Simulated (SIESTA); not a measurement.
## CrO₂: 7 runs along one coordinate

System: CrO₂ (P4₂/mnm, 6 atoms in the cell).
Method: Kohn-Sham DFT of a periodic cell, LDA, PseudoDojo 0.4 standard, converted to PSML, spin-polarised (SIESTA 5.4.2).

The 7 runs differ only in the geometry, by an even scaling of the cell at fixed fractional positions. The structure derives from an entry of the Crystallography Open Database.

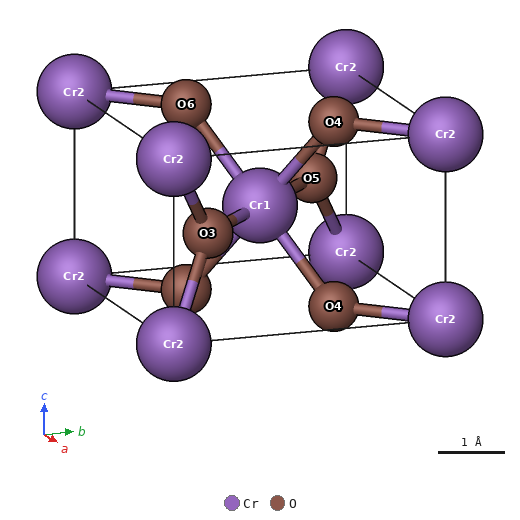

Figure 1. The structure of run 4 (ball-and-stick view of the cell of the calculation, seen slightly off an axis; atoms are numbered from 1 in the order of the input). An atom can appear more than once, as a periodic image.

## Input of run 4
```
SystemName                      CrO2
SystemLabel                     CrO2
NumberOfSpecies                 2
NumberOfAtoms                   6
%block ChemicalSpeciesLabel
  1  24 Cr
  2   8 O
%endblock ChemicalSpeciesLabel

LatticeConstant                 1.0 Ang
%block LatticeVectors
     4.4210000000     0.0000000000     0.0000000000
     0.0000000000     4.4210000000     0.0000000000
     0.0000000000     0.0000000000     2.9170000000
%endblock LatticeVectors
AtomicCoordinatesFormat         Fractional
%block AtomicCoordinatesAndAtomicSpecies
     0.5000000000     0.5000000000     0.5000000000  1  Cr
     0.0000000000     0.0000000000     0.0000000000  1  Cr
     0.8010000000     0.1990000000     0.5000000000  2  O
     0.6990000000     0.6990000000     0.0000000000  2  O
     0.1990000000     0.8010000000     0.5000000000  2  O
     0.3010000000     0.3010000000     0.0000000000  2  O
%endblock AtomicCoordinatesAndAtomicSpecies

%block kgrid.MonkhorstPack
    4   0   0  0.0
    0   4   0  0.0
    0   0   7  0.0
%endblock kgrid.MonkhorstPack
XC.Functional                   LDA
XC.Authors                      PW92
PAO.BasisSize                   DZP
PAO.EnergyShift                 0.003 Ry
Mesh.Cutoff                     800 Ry
Spin                            polarized
%block DM.InitSpin
    1   3.000
    2   3.000
    3   0.000
    4   0.000
    5   0.000
    6   0.000
%endblock DM.InitSpin
OccupationFunction              FD
ElectronicTemperature           0.05 eV
MaxSCFIterations                200
SCF.MustConverge                false
SCF.Mixer.Method                Pulay
SCF.Mixer.Weight                0.1
SCF.Mixer.History               10
SCF.DM.Tolerance                5.0e-05
SCF.H.Tolerance                 1.0e-03 eV
WriteForces                     true
Charge.Mulliken                 end
%block PAO.Basis
  Cr 5
  n=3 0 2
    2.896 0.000
  n=4 0 2
    8.582 0.000
  n=3 1 2
    3.280 0.000
  n=4 1 1
    8.582
  n=3 2 2
    6.330 0.000
%endblock PAO.Basis
```

Command:
```bash
siesta CrO2.fdf > CrO2.out 2>&1
```

Run 5 differs from it as follows:
```diff
-     4.4210000000     0.0000000000     0.0000000000
-     0.0000000000     4.4210000000     0.0000000000
-     0.0000000000     0.0000000000     2.9170000000
+     4.4502789990     0.0000000000     0.0000000000
+     0.0000000000     4.4502789990     0.0000000000
+     0.0000000000     0.0000000000     2.9363184438
```

## Results, with one run withheld

| run | volume per atom (Å³) | free energy per atom, from the lowest run given (meV) | pressure (GPa) |
| --- | --- | --- | --- |
| 1 | 8.932 | 2.50 | 5.35 |
| 2 | 9.122 | 0.00 | −1.03 |
| 3 | 9.312 | 4.70 | −6.74 |
| 4 | 9.502 | 15.75 | −11.79 |
| 5 | 9.692 | ? | ? |
| 6 | 9.882 | 54.26 | −20.32 |
| 7 | 10.072 | 80.53 | −23.87 |

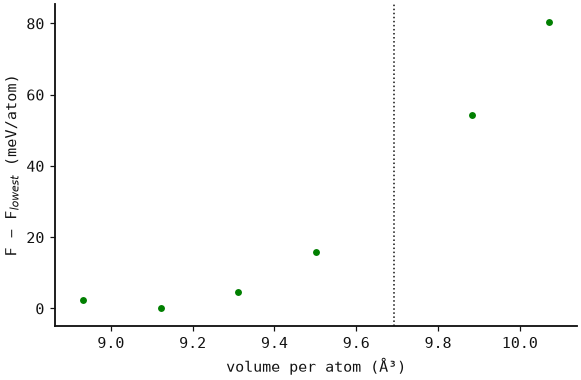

Figure 2. Free energy per atom of the runs given; the dotted line marks run 5.

Estimate the energy of run 5 from the others.

A cubic polynomial in V^(−2/3) (the Birch–Murnaghan form), fitted to the 6 runs given, misses them by at most 0.01 meV per atom. With x = V^(−2/3) − 0.22363 Å⁻², it reads F = 12.524 − 4210.7 x + 3.4835e+05 x² + 4.7675e+05 x³ (meV per atom). At run 5 it gives 32.48 meV per atom, and the run itself gives 32.48. The slope of the fit gives a pressure −dF/dV of −16.32 GPa there, and the run prints −16.33 GPa. The fit has its minimum at 9.090 Å³ per atom, where V d²F/dV² gives 295 GPa. Cell shape and fractional positions are held, so this is the stiffness under even scaling; the relaxed bulk modulus wasn't computed.

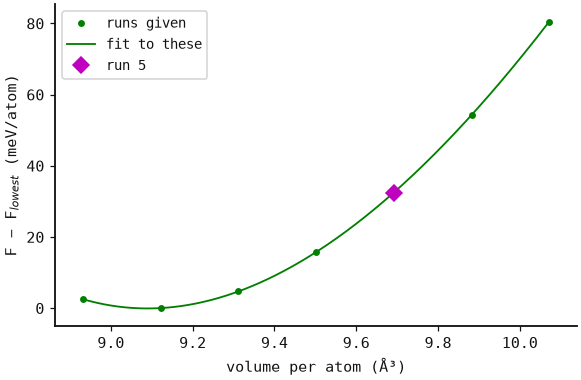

Figure 3. The fit and the withheld run.

## Some lines of the output (run 5)
```
[...]
outcell: Cell volume (Ang**3)        :     58.1537
stepf: Fermi-Dirac step function
siesta: Etot    =     -6588.541698
siesta: FreeEng =     -6588.569085
        iscf     Eharris(eV)        E_KS(eV)     FreeEng(eV)     dDmax    Ef(eV) dHmax(eV)
siesta: E_KS(eV) =            -6638.2052
siesta: E_KS - E_eggbox =     -6638.2052
siesta: Etot    =     -6638.205188
siesta: FreeEng =     -6638.220044
siesta:         Fermi =      -6.117023
siesta: Cell volume =         58.153737 Ang**3
    Orbital volume contribution        =           3.987818 eV
```

Notes: Points of doubt noted for this run: mulliken charges of long orbitals. With a small basis of atomic orbitals these values can differ much from converged plane-wave results.

Run times: 7 timed runs behind this (LDA single point; inputs of 6 atoms) needed 4.6 to 4.8 min of wall time each (median 4.6 min), on one thread of Arm Neoverse V1. The hosts were shared with other jobs.
